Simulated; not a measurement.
# BeS: the best doping with electrons

BeS, cubic, space group F4̄3m (No. 216), with a = 4.850 Å, at 300 K. The bands were computed in Quantum ESPRESSO with PBE on 20 × 20 × 20 k-points. The Boltzmann equation is solved for rigid bands with a constant relaxation time τ.

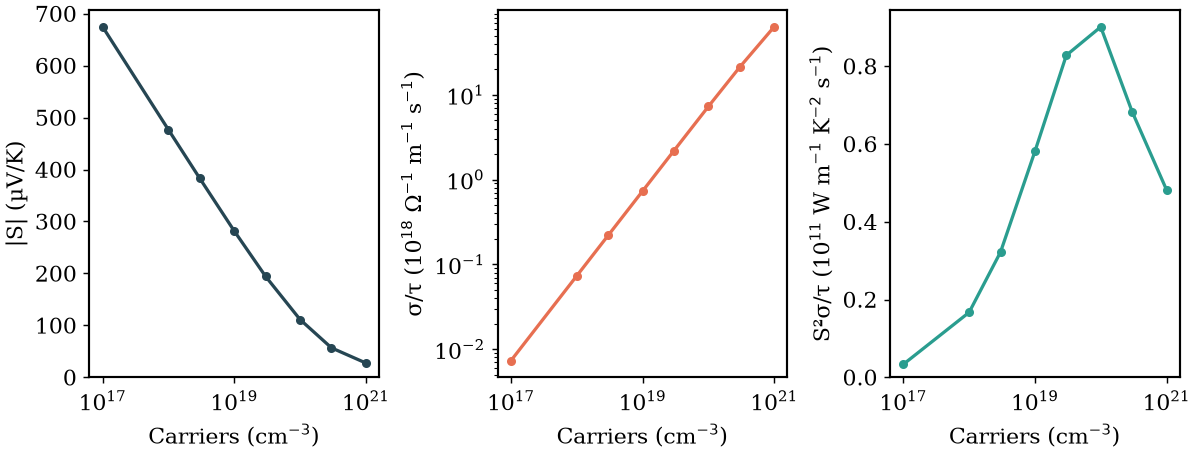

More electrons conduct better but lower |S|; S²σ weighs the two. Of the dopings shown, 10²⁰ cm⁻³ gives the largest S²σ/τ, 9.01 × 10¹⁰ W m⁻¹ K⁻² s⁻¹, with |S| = 111 µV/K. To turn this into a power factor one needs τ, which these bands don't give: with τ = 10 fs it would be 9.0 µW cm⁻¹ K⁻². Dopants may not dissolve in such amounts.

Wall times in the study that this comes from, which may hold more runs than are used here (Quantum ESPRESSO's pw.x, PBE, BeS, 2 atoms), all on 4 MPI ranks of Intel Xeon Platinum 8488C (Sapphire Rapids), shared host:

| run | k-mesh | cutoff | dense mesh | runs | wall time |
| --- | --- | --- | --- | --- | --- |
| SCF | 8×8×8 | 88 Ry | – | 1 | 3.6 s |
| states at fixed density | 20×20×20 | 88 Ry | 20×20×20 | 1 | 19 s |
| bands at fixed density | – | 88 Ry | – | 7 | 1.6 to 9.9 s each |
| SCF | 6×6×6 | 88 Ry | – | 4 | 2.6 to 3.5 s each |
| relaxation of atoms | 6×6×6 | 88 Ry | – | 2 | 9.3 to 9.6 s each |
| SCF | 8×8×8 | 60 Ry | – | 1 | 3.9 s |
| states at fixed density | 20×20×20 | 60 Ry | 20×20×20 | 1 | 10 s |
| bands at fixed density | – | 60 Ry | – | 1 | 6 s |

Each time is that of one step. Some steps read the files of earlier runs, which need not all be listed here.

[This study's Quantum ESPRESSO runs used version 7.5.]
